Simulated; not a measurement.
## Single-point calculation of HfCd

HfCd (4 atoms in the cell), computed with DFT PBEsol, scalar-relativistic, plane waves, PAW, no spin polarisation.

The structure derives from a Materials Project entry. Figures and captions count atoms from 1; the log counts them from 0 in places.

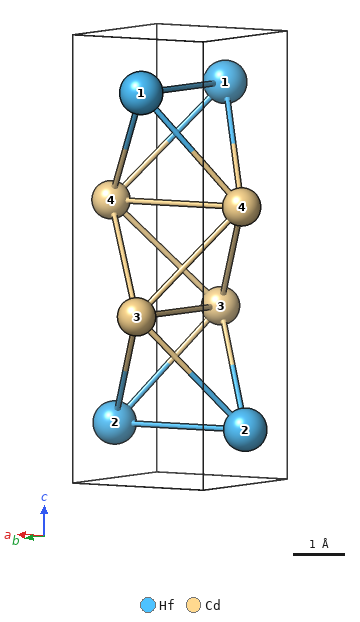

Fig. 1: The input geometry (ball-and-stick view of the cell of the calculation, set on other vectors, seen at an oblique angle; atoms are numbered from 1 in the order of the input).

### Input file
```yaml
crystal:
  lattice:
    - [3.05299579, 0.0, 0.0]
    - [0.0, 3.05299579, 0.0]
    - [0.0, 0.0, 8.8463085485]
  atoms:
    - { symbol: Hf, position: [0.0191852791, 0.4873894356, 0.8779614946] }
    - { symbol: Hf, position: [0.5191852791, 0.0126105644, 0.1220385054] }
    - { symbol: Cd, position: [-0.0304618828, 0.4914358752, 0.3797148296] }
    - { symbol: Cd, position: [0.4695381172, 0.0085641248, 0.6202851704] }
basis:
  ecutwfc: 420
kpoints:
  mp_grid: { grid: [14, 14, 6] }
hamiltonian:
  xc: pbesol
  pseudopotentials: { kind: paw }
scf:
  occupations: { method: gaussian, width: 0.15 }
output:
  forces: true
  stress: true
  eigenvalues: true
  write_density: true
  write_potential: true
  elf: true
  volumetric_format: npy
```

Machine: 4 threads of Arm Neoverse N1, 98 GiB of memory available, shared host.

Launch command:
```bash
dft run input.yaml --threads 4 --pin off --max-ram 8192MiB --backend cpu --events-out ev --progress --plain --runs-dir out
```

### The program's output
```
Engine: dft, aarch64-unknown-linux-gnu
Pseudopotentials: kind: paw
Pseudopotential: Hf, paw, valence charge 26, recommended cutoff 420 eV (normal), Hf.paw
Pseudopotential: Cd, paw, valence charge 20, recommended cutoff 420 eV (normal), Cd.paw
Functional definition: PBEsol
  exchange = pbesol_x
  correlation = pbesol_c
Crystal: 4 atoms, lattice volume = 82.455 Å³
Basis set: ecut = 420 eV, 1597 PW (Γ), exchange–correlation on 48×48×120 points (8 copies of the dense FFT grid, shifted against one another)
Bands: 56, of which v1, the nominal top of the filled ones, is band 46 counted from 1 (45 counted from 0)
Symmetry: 2 space group operations
Space group: P21 (ITA 4), of the structure as read, at distance tolerance 4.4e-5 Å
k-points: 352 of 1176 (time reversal used)
Non-local potential: Hf, projectors of the file, l = 0: 3, l = 1: 2, l = 2: 2, l = 3: 3
Non-local potential: Cd, projectors of the file, l = 0: 3, l = 1: 2, l = 2: 2, l = 3: 1
PAW form: soft (Blöchl's): semilocal exchange-correlation on the pseudo side does not see the compensation charge
PAW frozen core: Hf, regenerated for the run's functional, and the local potential with it (the file was generated under x = pbe(κ = 0.804, μ = 0.2195149727645171), c = pbe(β = 0.06672455060314922))
PAW frozen core: Cd, regenerated for the run's functional, and the local potential with it (the file was generated under x = pbe(κ = 0.804, μ = 0.2195149727645171), c = pbe(β = 0.06672455060314922))
PAW one-centre angular grid: Hf, 590 points (default); XC on 64 Gauss nodes
PAW one-centre angular grid: Cd, 590 points (default); XC on 64 Gauss nodes
Initial density: superposition of atomic densities (neutral atoms: chi_scale 0, normalization atom), corrected by the library's trained network
Initial wavefunctions: pseudopotential atomic-orbital guess
Functional: x = pbesol(κ = 0.804, μ = 0.12345679012345678), c = pbesol(β = 0.046)
SCF iter   1: F=—  HF=-47564.593209 eV  |F-HF|=—  |Δ(HF+E_count)|=         —  Δρ=6.98e-3  dr2=4.08e-2  ethr=1.77e-3  ⟨swp⟩=5.6  Hψ=60806  notcnv=0  defer=20
preconditioner: auto → Kerker (q_TF=auto, 2.779 Å⁻¹)  [metal: Δε(μ)=0.006 eV  Ē_g=16.056 eV  σ=0.150 eV  W_gap=0.02  n_scr=26 (ndim 8)  ℏωp=34.7 eV  f_vac=0.000  D(μ)=2.76/eV (n_scr^D=18)]
SCF iter   2: F=—  HF=-47564.585133 eV  |F-HF|=—  |Δ(HF+E_count)|=   8.08e-3  Δρ=2.90e-3  dr2=7.65e-3  ethr=4.44e-5  ⟨swp⟩=2.0  Hψ=26794  notcnv=0  defer=20
SCF iter   3: F=—  HF=-47564.583915 eV  |F-HF|=—  |Δ(HF+E_count)|=   1.22e-3  Δρ=1.10e-3  dr2=1.02e-3  ethr=8.31e-6  ⟨swp⟩=2.0  Hψ=22545  notcnv=0  defer=20
SCF iter   4: F=—  HF=-47564.583800 eV  |F-HF|=—  |Δ(HF+E_count)|=   1.15e-4  Δρ=2.25e-4  dr2=4.13e-5  ethr=1.11e-6  ⟨swp⟩=2.0  Hψ=24350  notcnv=0  defer=20
SCF iter   5: F=—  HF=-47564.583802 eV  |F-HF|=—  |Δ(HF+E_count)|=   2.52e-6  Δρ=1.13e-4  dr2=9.77e-6  ethr=4.49e-8  ⟨swp⟩=2.4  Hψ=32618  notcnv=0  defer=20
SCF iter   6: F=—  HF=-47564.583783 eV  |F-HF|=—  |Δ(HF+E_count)|=   1.98e-5  Δρ=3.56e-5  dr2=1.04e-6  ethr=1.06e-8  ⟨swp⟩=3.0  Hψ=34054  notcnv=0  defer=20
SCF iter   7: F=—  HF=-47564.583782 eV  |F-HF|=—  |Δ(HF+E_count)|=   1.53e-7  Δρ=6.70e-6  dr2=4.86e-8  ethr=1.09e-10  ⟨swp⟩=11.4  Hψ=147730  notcnv=0
SCF iter   8: F=-47564.583782 eV  HF=-47564.583782 eV  |F-HF|=1.07e-8  |Δ(HF+E_count)|=   4.45e-8  Δρ=1.94e-6  dr2=8.41e-9  ethr=5.28e-11  ⟨swp⟩=8.7  Hψ=125876  notcnv=0
SCF 1 converged in 8 iterations: F = -47564.583782 eV  dr2 = 8.41e-9
  greatest PAW one-centre occupation: 1.000 electrons in one spin orbital (limit 2), on the Cd atom at site 3 (counted from 0), in its partial waves of l = 0
```

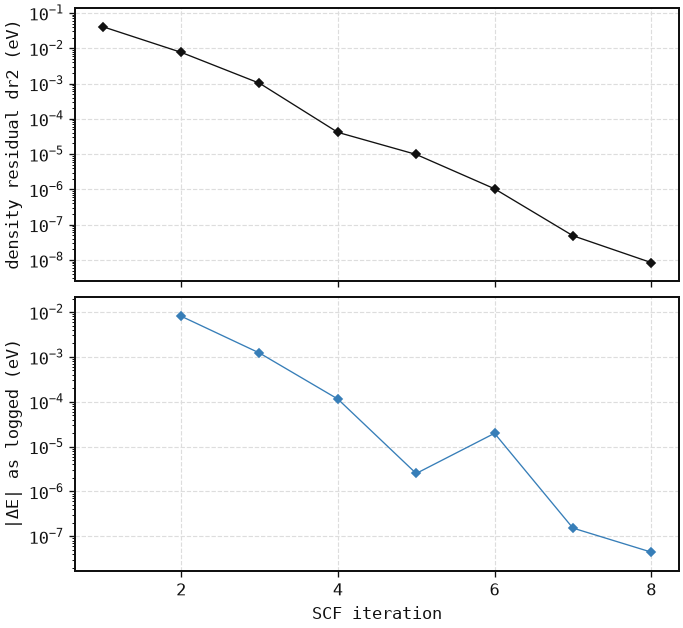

Fig. 2: Convergence of the self-consistent field: density residual dr2 and size of the energy change against the SCF iteration. The residual falls at every step.

```
SCF converged after 8 iterations
Free energy (F): -47564.583782 eV
Harris-Foulkes:  -47564.583782 eV  (|F-HF|=1.07e-8)
Internal energy: -47564.552905 eV  (E = F + TS)
E sigma→0 (E₀):  -47564.568344 eV
Entropy (-TS):   -0.030877 eV (-7.719 meV/atom)
Fermi energy:    18.340236 eV
--- Per-component energies (eV) ---
  E_band       = -636.559533
  E_kinetic    = 1861.363712
  E_local      = -16012.304335  (includes V_loc(G=0)·N_el)
  E_nonlocal   = -2408.296415
  E_hartree    = 7567.657874
  E_xc         = -949.443505
  E_vxc        = -978.092862  (∫ρ·V_xc dr)
  E_paw        = -21638.071199  (= ΣΔE_a)
  E_vpaw       = 1765.460227  (= ΣTr[D̂ρ^β])
  E_aug_tail   = 0.000021  (compensation charges beyond the density's cutoff)
  E_ewald      = -15988.645161
  E_core_change = 3.186103  (= ΣΔE_core)
  E_smearing   = -0.030877  (= −TS)
  E_closure    = 0.000000  (closes the sum)
  Σ components = -47564.583782   (vs F -47564.583782, Δ=0.00e0)
--- Forces (eV/Å), atoms counted from 1 ---
  atom   1  Hf    -0.22022184     0.30063401     0.01633331
  atom   2  Hf    -0.22022184    -0.30063401    -0.01633331
  atom   3  Cd     0.22022238     0.13021323     0.03150231
  atom   4  Cd     0.22022238    -0.13021323    -0.03150231
  max |Σ_I F_I| component: 1.07e-6 eV/Å
--- Stress (GPa, compression-positive) ---
        0.066401       0.000000       0.000000
        0.000000       0.264573       0.023665
        0.000000       0.023665       0.554529
  P = ⅓ Tr σ = 0.2952 GPa (2.952 kbar)
--- Band table (eV; the first three rows and the last of 352) ---
  k-point 0: bands = ["-84.4019", "-84.3988", "-45.4850", "-45.4712", "-45.4671", "-45.4577", "-45.4534", "-45.4504", "-43.4509", "-43.3854", "-12.4054", "-11.9137", "-11.9115", "-11.8782", "-11.7139", "-11.7126", "6.5812", "6.6030", "6.6041", "6.6088", "6.6157", "6.6230", "6.6255", "6.6264", "6.6356", "6.6418", "6.6428", "6.6636", "6.6711", "6.6715", "8.7022", "8.8687", "9.1145", "9.4739", "9.5227", "9.5257", "9.8016", "9.9444", "10.0982", "10.0986", "10.1802", "12.4355", "12.6979", "16.0246", "16.4814", "18.3173", "18.8518", "20.5933", "20.5936", "20.9853", "23.2397", "23.2643", "23.3218", "24.5046", "24.6112", "26.5943"]
  k-point 1: bands = ["-84.4019", "-84.3988", "-45.4850", "-45.4712", "-45.4671", "-45.4577", "-45.4534", "-45.4504", "-43.4509", "-43.3854", "-12.4054", "-11.9137", "-11.9115", "-11.8782", "-11.7139", "-11.7126", "6.5812", "6.6030", "6.6041", "6.6089", "6.6157", "6.6229", "6.6255", "6.6263", "6.6355", "6.6418", "6.6428", "6.6636", "6.6711", "6.6715", "8.7024", "8.8700", "9.1143", "9.4754", "9.5229", "9.5262", "9.8565", "9.9444", "10.0981", "10.0985", "10.1802", "11.8598", "13.3445", "15.9792", "16.4821", "18.3162", "18.6356", "20.6040", "20.6081", "20.9860", "23.1761", "23.2023", "23.3215", "24.5042", "24.9470", "26.7876"]
  k-point 2: bands = ["-84.4019", "-84.3988", "-45.4850", "-45.4712", "-45.4671", "-45.4577", "-45.4534", "-45.4504", "-43.4509", "-43.3854", "-12.4053", "-11.9137", "-11.9115", "-11.8782", "-11.7139", "-11.7126", "6.5813", "6.6030", "6.6041", "6.6090", "6.6157", "6.6228", "6.6255", "6.6263", "6.6354", "6.6418", "6.6428", "6.6636", "6.6710", "6.6715", "8.7028", "8.8725", "9.1138", "9.4768", "9.5233", "9.5269", "9.9444", "9.9985", "10.0978", "10.1004", "10.1802", "11.3191", "14.0637", "15.8312", "16.4833", "18.2213", "18.3140", "20.6298", "20.6344", "20.9893", "23.0540", "23.0867", "23.3214", "24.5036", "25.6924", "27.2712"]
  k-point 351: bands = ["-84.3976", "-84.3976", "-45.4945", "-45.4945", "-45.4798", "-45.4798", "-45.4620", "-45.4620", "-43.3522", "-43.3522", "-12.5078", "-12.5078", "-12.1871", "-12.1871", "-12.0008", "-12.0008", "6.5982", "6.5982", "6.6103", "6.6103", "6.6138", "6.6138", "6.6312", "6.6312", "6.6377", "6.6377", "6.6502", "6.6502", "6.6650", "6.6650", "8.8509", "8.8509", "8.8639", "8.8639", "9.7911", "9.7911", "9.9848", "9.9848", "10.4196", "10.4196", "15.4655", "15.4655", "16.8853", "16.8853", "17.6296", "17.6296", "20.2721", "20.2721", "21.1284", "21.1284", "22.3779", "22.3779", "22.6577", "22.6577", "24.3164", "24.3164"]
```

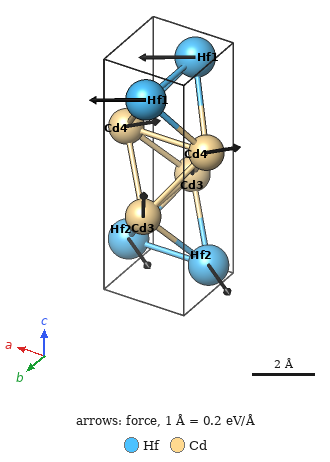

Fig. 3: Forces on the atoms as black arrows (ball-and-stick view of the cell of the calculation, set on other vectors, seen at an oblique angle; atoms are numbered from 1 in the order of the input). The largest act on Hf1, Hf2 (0.37 eV/Å); Cd3, Cd4 (0.26 eV/Å). The geometry is not a stationary point of this energy.

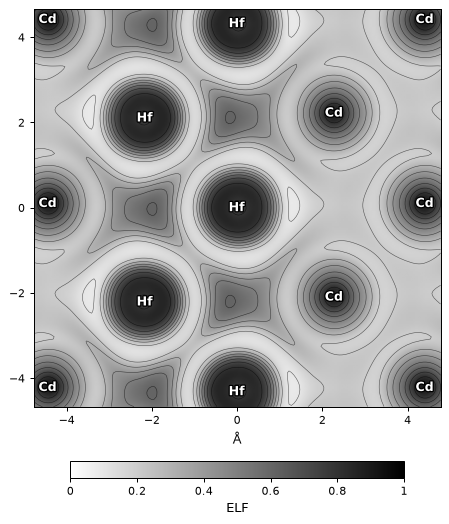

Fig. 4: ELF on the (11̄0) plane of the conventional cell. Cd–Cd (3.01 Å): the ELF is about 0.20 at the midpoint (no shared electron pair). Hf–Hf (3.02 Å): the ELF is about 0.25 at the midpoint; no shared electron pair. Hf–Cd (3.04 Å): the ELF is about 0.30 at the midpoint; no shared electron pair. Cd–Cd (3.06 Å): the ELF is about 0.20 at the midpoint (no localised pair between them). Hf–Hf (3.09 Å): the ELF is about 0.25 at the midpoint (no localised pair between them).5. The strong features right at Hf and Cd lie inside the PAW spheres (semicore, d or f shells) and say nothing about bonding. The fields are those of the smooth PAW valence density.

### Summary

```csv
quantity,value
outcome,converged
space group (tolerance 0.01 Å),P2₁ (4)
electrons treated,92
free energy,−47564.5838 eV
Fermi energy,18.340 eV
gap on the k-point mesh,none (metallic)
pressure,0.30 GPa
largest force (length of the vector),0.373 eV/Å
wall time,1.7 min (CPU time 6.9 min)
peak memory,1.2 GiB
```

### Remarks

Spin–orbit coupling is left out, which matters for Hf.
